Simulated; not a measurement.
**FH4SbSi: one molecule under many settings**

How do the results and run time of FH4SbSi respond when the settings are drawn wide?

The runs use an electronic-structure code, Gaussian basis; the settings change from run to run.

1 further run of the same task is left out (for a known fault of the program).

## (1) The molecule

The geometry comes from an earlier relaxation with PBE0-D4 in a triple-zeta def2 set; it is a stationary point, not always the lowest conformer. Sb takes a core potential in def2 sets; no spin-orbit term is included.

SMILES `F[SiH2][SbH2]`, 7 atoms, charge 0, spin multiplicity 1.

Atoms are counted from 1 here; the program's logs count them from 0.

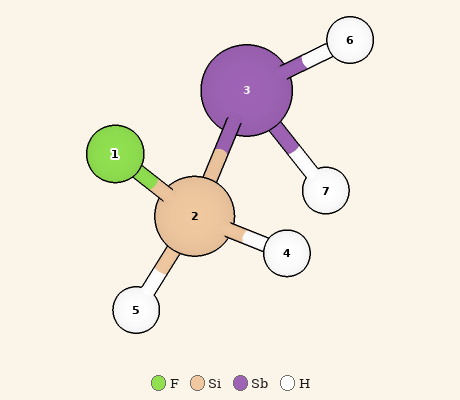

The geometry (fluorine green, silicon light orange, antimony purple, hydrogen white); atoms are numbered from 1 in the order of the file.

## (2) PBE0/x2c-TZVPPall

This run has relativity set to scalar, high accuracy.

Input file in.yaml:

```yaml
crystal:
  periodic: [false, false, false]
  atoms:
    - {symbol: F, position_ang: [-2.129371, 0.590333, -0.111032]}
    - {symbol: Si, position_ang: [-0.742803, -0.101110, -0.534879]}
    - {symbol: Sb, position_ang: [1.167510, 1.012189, 0.776323]}
    - {symbol: H, position_ang: [-0.875350, -1.556077, -0.273883]}
    - {symbol: H, position_ang: [-0.549593, 0.128203, -1.990255]}
    - {symbol: H, position_ang: [0.945271, -0.069417, 2.079236]}
    - {symbol: H, position_ang: [2.245635, -0.072120, 0.008792]}
basis:
  gaussian: {orbitals: x2c-TZVPPall}
hamiltonian: {xc: {name: PBE0}, pseudopotentials: {relativity: scalar}}
accuracy: high
```

Started as:

```sh
dft run in.yaml --threads 2 --pin off --events-out ev --progress --plain --max-ram 4352MiB
```

The log of the run:

```text
Functional definition: PBE0
  name "PBE0"
  cite "Adamo & Barone, J. Chem. Phys. 110, 6158 (1999) doi:10.1063/1.478522"
  cite "Perdew, Burke & Ernzerhof, Phys. Rev. Lett. 77, 3865 (1996) doi:10.1103/PhysRevLett.77.3865"
  parent pbe
  parameter a = 0.25
  parameter kappa = 0.804
  parameter beta = 0.06672455060314922
  exchange = (1 - a)*pbe_x(kappa = kappa, mu = beta*pi^2/3) + a*exact_x
  correlation = pbe_c(beta = beta)
3260 factors; integrals over basis functions are off by at most 1.8e-8 eV
mean field evaluation 1: about -187019.1223 eV, gradient 3.2e1 eV
mean field evaluation 2: about -187017.2424 eV, gradient 5.0e1 eV
mean field evaluation 4: about -187020.6248 eV, gradient 1.6e0 eV
mean field evaluation 8: about -187020.7202 eV, gradient 1.3e-1 eV
mean field evaluation 16: about -187020.7202 eV, gradient 1.3e-5 eV
mean field -187020.72022722 eV, -6872.8847011533 hartree, gradient 1.9e-8 eV, S^2 0.000000; 0 other end points of the search recorded, 0 dependent functions left out
reference -187020.72022997 eV, -6872.8847012544 hartree; 39, 39 occupied and 150, 150 virtual orbitals, 3260 factors
Total energy: -187020.72022997 eV, -6872.8847012544 hartree
Relativity: scalar
```

Wall time 16 s (2 threads of Arm Neoverse V1, shared host); peak memory 1 GiB.

## (3) LC-wPBE/def2-SVP

Options: multiplicity 3, relativity set to none.

Edit in.yaml of step 2 so:

```diff
@@ -11,4 +11,5 @@
 basis:
-  gaussian: {orbitals: x2c-TZVPPall}
-hamiltonian: {xc: {name: PBE0}, pseudopotentials: {relativity: scalar}}
-accuracy: high
+  gaussian: {orbitals: def2-SVP}
+magnetization: {spin_polarized: true, initial_magnetization: 2}
+hamiltonian: {xc: {name: LC-wPBE}, pseudopotentials: {relativity: none}}
+output: {forces: true}
```

Same command.

The log of the run:

```text
Functional definition: LC-wPBE
  name "LC-wPBE"
  cite "Vydrov & Scuseria, J. Chem. Phys. 125, 234109 (2006) doi:10.1063/1.2409292"
  cite "Heyd & Scuseria, J. Chem. Phys. 120, 7274 (2004) doi:10.1063/1.1668634"
  cite "Ernzerhof & Perdew, J. Chem. Phys. 109, 3313 (1998) doi:10.1063/1.476928"
  cite "Perdew, Burke & Ernzerhof, Phys. Rev. Lett. 77, 3865 (1996) doi:10.1103/PhysRevLett.77.3865"
  parent pbe
  parameter omega = 0.4/bohr
  exchange = pbe_x_sr(omega) + exact_x_lr(omega)
  correlation = pbe_c
892 factors; their error is unknown
308 factors; integrals over basis functions are off by at most 1.8e-5 eV
mean field evaluation 1: about -17182.5677 eV, gradient 2.3e1 eV
mean field evaluation 2: about -17182.5426 eV, gradient 2.9e1 eV
mean field evaluation 4: about -17185.2375 eV, gradient 1.4e0 eV
mean field evaluation 8: about -17185.5550 eV, gradient 3.6e-1 eV
mean field evaluation 16: about -17185.6519 eV, gradient 7.0e-2 eV
mean field evaluation 32: about -17184.7261 eV, gradient 3.5e0 eV
mean field -17185.60784458 eV, -631.5594394650 hartree, gradient 1.7e-5 eV, S^2 2.008434; 4 other end points of the search recorded, 0 dependent functions left out
the calculation of the forces begins
reference -17185.60784459 eV, -631.5594394652 hartree; 26, 24 occupied and 52, 54 virtual orbitals, 892 factors
Total energy: -17185.60784459 eV, -631.5594394652 hartree
Atom 0 at    -2.129371     0.590333    -0.111032 Å, force    -0.430891     0.489474     0.402386 eV/Å
Atom 1 at    -0.742803    -0.101110    -0.534879 Å, force    -1.185559    -1.562263    -1.901856 eV/Å
Atom 2 at     1.167510     1.012189     0.776323 Å, force     1.734294     0.777964     1.860214 eV/Å
Atom 3 at    -0.875350    -1.556077    -0.273883 Å, force    -0.217293    -0.410569     0.120433 eV/Å
Atom 4 at    -0.549593     0.128203    -1.990255 Å, force     0.013238     0.153631    -0.150365 eV/Å
Atom 5 at     0.945271    -0.069417     2.079236 Å, force    -0.133615     0.450874     0.135657 eV/Å
Atom 6 at     2.245635    -0.072120     0.008792 Å, force     0.219827     0.100890    -0.466468 eV/Å
Dipole moment:     0.235792     0.028936    -0.007755 e Å
```

It took 6.5 s on 2 threads of Arm Neoverse V1, shared host.

Largest force 2.732 eV/Å, dipole 1.14 D, ⟨S²⟩ 2.008.

## (4) RPBE/def2-SVP

Edit in.yaml of step 3 so:

```diff
@@ -12,4 +12,2 @@
   gaussian: {orbitals: def2-SVP}
-magnetization: {spin_polarized: true, initial_magnetization: 2}
-hamiltonian: {xc: {name: LC-wPBE}, pseudopotentials: {relativity: none}}
-output: {forces: true}
+hamiltonian: {xc: {name: RPBE}}
```

The command is unchanged.

The log of the run:

```text
Functional definition: RPBE
  name "RPBE"
  cite "Hammer, Hansen & Nørskov, Phys. Rev. B 59, 7413 (1999) doi:10.1103/PhysRevB.59.7413"
  cite "Perdew, Burke & Ernzerhof, Phys. Rev. Lett. 77, 3865 (1996) doi:10.1103/PhysRevLett.77.3865"
  parameter kappa = 0.804
  parameter beta = 0.06672455060314922
  exchange = rpbe_x(kappa = kappa, mu = beta*pi^2/3)
  correlation = pbe_c(beta = beta)
892 factors; their error is unknown
mean field evaluation 1: about -17192.3602 eV, gradient 3.1e1 eV
mean field evaluation 2: about -17188.3716 eV, gradient 6.0e1 eV
mean field evaluation 4: about -17194.1736 eV, gradient 2.1e0 eV
mean field evaluation 8: about -17194.1910 eV, gradient 3.4e-2 eV
mean field -17194.14655134 eV, -631.8732311507 hartree, gradient 5.4e-5 eV, S^2 0.000000; 0 other end points of the search recorded, 0 dependent functions left out
reference -17194.14658496 eV, -631.8732323862 hartree; 25, 25 occupied and 53, 53 virtual orbitals, 892 factors
Total energy: -17194.14658496 eV, -631.8732323862 hartree
```

It took 0.8 s on 2 threads of Arm Neoverse V1, shared host.

## (5) SPW92/def2-mTZVP

Options: high accuracy.

Edit in.yaml of step 4 so:

```diff
@@ -11,3 +11,4 @@
 basis:
-  gaussian: {orbitals: def2-SVP}
-hamiltonian: {xc: {name: RPBE}}
+  gaussian: {orbitals: def2-mTZVP}
+hamiltonian: {xc: {name: SPW92}}
+accuracy: high
```

The command is unchanged.

The log of the run:

```text
Functional definition: SPW92
  name "SPW92"
  cite "Dirac, Proc. Camb. Phil. Soc. 26, 376 (1930) doi:10.1017/S0305004100016108"
  cite "Slater, Phys. Rev. 81, 385 (1951) doi:10.1103/PhysRev.81.385"
  cite "Perdew & Wang, Phys. Rev. B 45, 13244 (1992) doi:10.1103/PhysRevB.45.13244"
  exchange = slater_x
  correlation = pw_c
1878 factors; integrals over basis functions are off by at most 8.4e-9 eV
mean field evaluation 1: about -17137.8717 eV, gradient 3.4e1 eV
mean field evaluation 2: about -17132.2779 eV, gradient 7.3e1 eV
mean field evaluation 4: about -17139.9060 eV, gradient 2.7e0 eV
mean field evaluation 8: about -17139.9274 eV, gradient 2.3e-1 eV
mean field evaluation 16: about -17139.9275 eV, gradient 3.6e-5 eV
mean field -17139.92746469 eV, -629.8807164673 hartree, gradient 2.3e-8 eV, S^2 0.000000; 0 other end points of the search recorded, 0 dependent functions left out
reference -17139.92746856 eV, -629.8807166095 hartree; 25, 25 occupied and 64, 64 virtual orbitals, 1878 factors
Total energy: -17139.92746856 eV, -629.8807166095 hartree
```

It took 2.6 s on 2 threads of Arm Neoverse V1, shared host.

## (6) revPBE0/def2-TZVP

This run has atoms shaken by 0.03 Å, D3(BJ) dispersion.

Input file in.yaml:

```yaml
crystal:
  periodic: [false, false, false]
  atoms:
    - {symbol: F, position_ang: [-2.080464, 0.620767, -0.108188]}
    - {symbol: Si, position_ang: [-0.737047, -0.167600, -0.562189]}
    - {symbol: Sb, position_ang: [1.130690, 1.072708, 0.771525]}
    - {symbol: H, position_ang: [-0.842481, -1.535401, -0.288001]}
    - {symbol: H, position_ang: [-0.573950, 0.138451, -1.982487]}
    - {symbol: H, position_ang: [0.936287, -0.082425, 2.022261]}
    - {symbol: H, position_ang: [2.218652, -0.102891, 0.046804]}
basis:
  gaussian: {orbitals: def2-TZVP}
hamiltonian: {xc: {name: revPBE0}, dispersion: d3bj}
output: {forces: true}
```

Launched as before.

The log of the run:

```text
Functional definition: revPBE0
  name "revPBE0"
  cite "Zhang & Yang, Phys. Rev. Lett. 80, 890 (1998) doi:10.1103/PhysRevLett.80.890"
  cite "Adamo & Barone, J. Chem. Phys. 110, 6158 (1999) doi:10.1063/1.478522"
  cite "Perdew, Burke & Ernzerhof, Phys. Rev. Lett. 77, 3865 (1996) doi:10.1103/PhysRevLett.77.3865"
  parameter a = 0.25
  parameter kappa = 1.245
  parameter beta = 0.06672455060314922
  exchange = (1 - a)*pbe_x(kappa = kappa, mu = beta*pi^2/3) + a*exact_x
  correlation = pbe_c(beta = beta)
1041 factors; their error is unknown
mean field evaluation 1: about -17196.7767 eV, gradient 3.1e1 eV
mean field evaluation 2: about -17194.9949 eV, gradient 4.9e1 eV
mean field evaluation 4: about -17198.2827 eV, gradient 1.7e0 eV
mean field evaluation 8: about -17198.2891 eV, gradient 7.1e-2 eV
mean field evaluation 16: about -17198.5067 eV, gradient 1.2e-4 eV
mean field -17198.50671177 eV, -632.0334640911 hartree, gradient 3.6e-5 eV, S^2 0.000000; 0 other end points of the search recorded, 0 dependent functions left out
the calculation of the forces begins
reference -17198.50675182 eV, -632.0334655627 hartree; 25, 25 occupied and 117, 117 virtual orbitals, 1041 factors
Total energy: -17198.81635338 eV, -632.0448432103 hartree
Atom 0 at    -2.080464     0.620767    -0.108188 Å, force    -0.013574    -0.412653    -0.066596 eV/Å
Atom 1 at    -0.737047    -0.167600    -0.562189 Å, force     0.177291     2.653732     0.377856 eV/Å
Atom 2 at     1.130690     1.072708     0.771525 Å, force     0.259527    -0.972294    -0.377015 eV/Å
Atom 3 at    -0.842481    -1.535401    -0.288001 Å, force    -0.231229    -1.766023     0.303882 eV/Å
Atom 4 at    -0.573950     0.138451    -1.982487 Å, force     0.080267    -0.152973    -0.479116 eV/Å
Atom 5 at     0.936287    -0.082425     2.022261 Å, force    -0.083135     0.147183     0.120784 eV/Å
Atom 6 at     2.218652    -0.102891     0.046804 Å, force    -0.189147     0.503029     0.120205 eV/Å
Dipole moment:     0.176470    -0.096712    -0.069046 e Å
```

It took 2.5 s on 2 threads of Arm Neoverse V1, shared host; peak memory 0.3 GiB.

Largest force 2.686 eV/Å, dipole 1.02 D.

## (7) B97/x2c-TZVPPall

Set apart from the defaults: atoms shaken by 0.15 Å.

Input file in.yaml:

```yaml
crystal:
  periodic: [false, false, false]
  atoms:
    - {symbol: F, position_ang: [-2.258535, 0.593582, 0.052149]}
    - {symbol: Si, position_ang: [-0.962511, 0.004118, -0.739409]}
    - {symbol: Sb, position_ang: [1.205417, 0.948805, 0.746352]}
    - {symbol: H, position_ang: [-0.808199, -1.483906, -0.437559]}
    - {symbol: H, position_ang: [-0.336498, 0.143416, -2.168112]}
    - {symbol: H, position_ang: [1.036877, 0.141764, 2.235662]}
    - {symbol: H, position_ang: [2.065981, -0.106634, 0.236286]}
basis:
  gaussian: {orbitals: x2c-TZVPPall}
hamiltonian: {xc: {name: B97}}
```

Same command.

The log of the run:

```text
Functional definition: B97
  name "B97"
  cite "Becke, J. Chem. Phys. 107, 8554 (1997) doi:10.1063/1.475007"
  parameter cx = 0.1943
  parameter cx0 = 0.8094
  parameter cx1 = 0.5073
  parameter cx2 = 0.7481
  parameter css0 = 0.1737
  parameter css1 = 2.3487
  parameter css2 = -2.4868
  parameter cos0 = 0.9454
  parameter cos1 = 0.7471
  parameter cos2 = -4.5961
  exchange = spin_sum(e_x_unif_s*poly(b97_u_x, cx0, cx1, cx2)) + cx*exact_x
  correlation = spin_sum(e_c_pw_same_spin*poly(b97_u_same, css0, css1, css2))
      + integral(e_c_pw_opposite_spin*poly(b97_u_opposite, cos0, cos1, cos2))
1263 factors; their error is unknown
mean field evaluation 1: about -187026.9055 eV, gradient 3.3e1 eV
mean field evaluation 2: about -187024.1626 eV, gradient 5.6e1 eV
mean field evaluation 4: about -187028.6109 eV, gradient 1.9e0 eV
mean field evaluation 8: about -187028.6159 eV, gradient 1.1e-1 eV
mean field evaluation 16: about -187028.9664 eV, gradient 3.7e-4 eV
mean field -187028.96644844 eV, -6873.1877441934 hartree, gradient 4.3e-5 eV, S^2 0.000000; 0 other end points of the search recorded, 0 dependent functions left out
reference -187028.96647238 eV, -6873.1877450732 hartree; 39, 39 occupied and 150, 150 virtual orbitals, 1263 factors
Total energy: -187028.96647238 eV, -6873.1877450732 hartree
Relativity: scalar
```

Wall time 8 s (2 threads of Arm Neoverse V1, shared host); peak memory 0.45 GiB.

## (8) PBEsol/def2-SVP

Input file in.yaml:

```yaml
crystal:
  periodic: [false, false, false]
  atoms:
    - {symbol: F, position_ang: [-2.129371, 0.590333, -0.111032]}
    - {symbol: Si, position_ang: [-0.742803, -0.101110, -0.534879]}
    - {symbol: Sb, position_ang: [1.167510, 1.012189, 0.776323]}
    - {symbol: H, position_ang: [-0.875350, -1.556077, -0.273883]}
    - {symbol: H, position_ang: [-0.549593, 0.128203, -1.990255]}
    - {symbol: H, position_ang: [0.945271, -0.069417, 2.079236]}
    - {symbol: H, position_ang: [2.245635, -0.072120, 0.008792]}
basis:
  gaussian: {orbitals: def2-SVP}
hamiltonian: {xc: {name: PBEsol}}
```

Same command.

The log of the run:

```text
Functional definition: PBEsol
  name "PBEsol"
  cite "Perdew et al., Phys. Rev. Lett. 100, 136406 (2008) doi:10.1103/PhysRevLett.100.136406"
  cite "Perdew, Burke & Ernzerhof, Phys. Rev. Lett. 77, 3865 (1996) doi:10.1103/PhysRevLett.77.3865"
  parent pbesol
  exchange = pbesol_x
  correlation = pbesol_c
892 factors; their error is unknown
mean field evaluation 1: about -17155.0575 eV, gradient 2.9e1 eV
mean field evaluation 2: about -17151.6130 eV, gradient 5.7e1 eV
mean field evaluation 4: about -17156.6377 eV, gradient 1.9e0 eV
mean field evaluation 8: about -17156.6520 eV, gradient 3.6e-2 eV
mean field evaluation 16: about -17156.6080 eV, gradient 3.9e-5 eV
mean field -17156.60798233 eV, -630.4937141842 hartree, gradient 3.9e-5 eV, S^2 0.000000; 0 other end points of the search recorded, 0 dependent functions left out
reference -17156.60801606 eV, -630.4937154238 hartree; 25, 25 occupied and 53, 53 virtual orbitals, 892 factors
Total energy: -17156.60801606 eV, -630.4937154238 hartree
```

Wall time 0.85 s (2 threads of Arm Neoverse V1, shared host).

## (9) HSE06/def2-mTZVP

Edit in.yaml of step 8 so:

```diff
@@ -11,3 +11,4 @@
 basis:
-  gaussian: {orbitals: def2-SVP}
-hamiltonian: {xc: {name: PBEsol}}
+  gaussian: {orbitals: def2-mTZVP}
+hamiltonian: {xc: {name: HSE06}}
+output: {forces: true}
```

The command is unchanged.

The log of the run:

```text
Functional definition: HSE06
  name "HSE06"
  cite "Heyd, Scuseria & Ernzerhof, J. Chem. Phys. 118, 8207 (2003) doi:10.1063/1.1564060"
  cite "Krukau, Vydrov, Izmaylov & Scuseria, J. Chem. Phys. 125, 224106 (2006) doi:10.1063/1.2404663"
  cite "Heyd & Scuseria, J. Chem. Phys. 120, 7274 (2004) doi:10.1063/1.1668634"
  cite "Ernzerhof & Perdew, J. Chem. Phys. 109, 3313 (1998) doi:10.1063/1.476928"
  cite "Perdew, Burke & Ernzerhof, Phys. Rev. Lett. 77, 3865 (1996) doi:10.1103/PhysRevLett.77.3865"
  parent pbe
  parameter a = 0.25
  parameter omega = 0.11/bohr
  # The whole range is PBE's own exchange, as in plane waves. The composition of these papers is wPBEh.
  exchange = pbe_x - a*pbe_x_sr(omega) + a*exact_x_sr(omega)
  correlation = pbe_c
888 factors; integrals over basis functions are off by at most 7.6e-4 eV
100 factors; integrals over basis functions are off by at most 5.1e-7 eV
mean field evaluation 1: about -17191.9160 eV, gradient 3.1e1 eV
mean field evaluation 2: about -17189.6719 eV, gradient 5.2e1 eV
mean field evaluation 4: about -17193.4161 eV, gradient 1.1e0 eV
mean field evaluation 8: about -17193.4928 eV, gradient 1.0e-1 eV
mean field evaluation 16: about -17193.4929 eV, gradient 1.4e-5 eV
mean field -17193.49286675 eV, -631.8492086850 hartree, gradient 1.4e-5 eV, S^2 0.000000; 0 other end points of the search recorded, 0 dependent functions left out
the calculation of the forces begins
reference -17193.49290953 eV, -631.8492102573 hartree; 25, 25 occupied and 64, 64 virtual orbitals, 888 factors
Total energy: -17193.49290953 eV, -631.8492102573 hartree
Atom 0 at    -2.129371     0.590333    -0.111032 Å, force    -0.265629     0.125254     0.070695 eV/Å
Atom 1 at    -0.742803    -0.101110    -0.534879 Å, force     0.206265    -0.129197    -0.077001 eV/Å
Atom 2 at     1.167510     1.012189     0.776323 Å, force    -0.018375     0.184139    -0.019686 eV/Å
Atom 3 at    -0.875350    -1.556077    -0.273883 Å, force    -0.002448    -0.015213    -0.004924 eV/Å
Atom 4 at    -0.549593     0.128203    -1.990255 Å, force     0.005999    -0.002585    -0.011092 eV/Å
Atom 5 at     0.945271    -0.069417     2.079236 Å, force    -0.003597    -0.083565     0.078118 eV/Å
Atom 6 at     2.245635    -0.072120     0.008792 Å, force     0.077784    -0.078834    -0.036109 eV/Å
Dipole moment:     0.270982    -0.061244    -0.044378 e Å
```

It took 2.1 s on 2 threads of Arm Neoverse V1, shared host.

Largest force 0.302 eV/Å, dipole 1.35 D.

## (10) All runs side by side

| level | charge | multiplicity | geometry | functions | energy (eV) | time |
| --- | --- | --- | --- | --- | --- | --- |
| PBE0/x2c-TZVPPall | 0 | 1 | relaxed | 189 | -187020.720 | 16 s |
| LC-wPBE/def2-SVP | 0 | 3 | relaxed | 78 | -17185.608 | 6.5 s |
| RPBE/def2-SVP | 0 | 1 | relaxed | 78 | -17194.147 | 0.8 s |
| SPW92/def2-mTZVP | 0 | 1 | relaxed | 89 | -17139.927 | 2.6 s |
| revPBE0/def2-TZVP | 0 | 1 | shaken | 142 | -17198.816 | 2.5 s |
| B97/x2c-TZVPPall | 0 | 1 | shaken | 189 | -187028.966 | 8 s |
| PBEsol/def2-SVP | 0 | 1 | relaxed | 78 | -17156.608 | 0.85 s |
| HSE06/def2-mTZVP | 0 | 1 | relaxed | 89 | -17193.493 | 2.1 s |

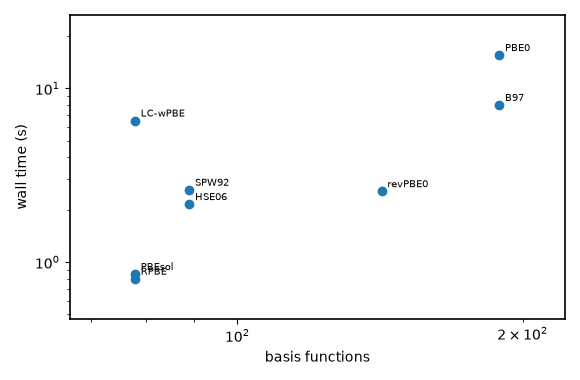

Wall time against the number of basis functions (shared host).

## (11) Summary of results

| quantity | value |
| --- | --- |
| runs | 8 |
| quickest | RPBE/def2-SVP, 0.8 s |
| slowest | PBE0/x2c-TZVPPall, 16 s |
| spread of total energies, same state and geometry | 169880.8 eV |

PBE0/x2c-TZVPPall took 19 times as long as RPBE/def2-SVP. The jobs differ in tasks and options as well as level. Total energies at one charge and spin differ by 169881 eV between levels, so only differences within one level mean anything. Some of these runs are scalar-relativistic and others not, which shifts the totals of all-electron atoms past neon by eV; core potentials, where a basis has them, take the core out of the total altogether. At the PBE0-D4/def2-TZVP geometry and in the same state, runs without warnings or point charges leave forces up to 0.30 eV/Å (HSE06/def2-mTZVP), against 2.7 eV/Å where the atoms were moved.
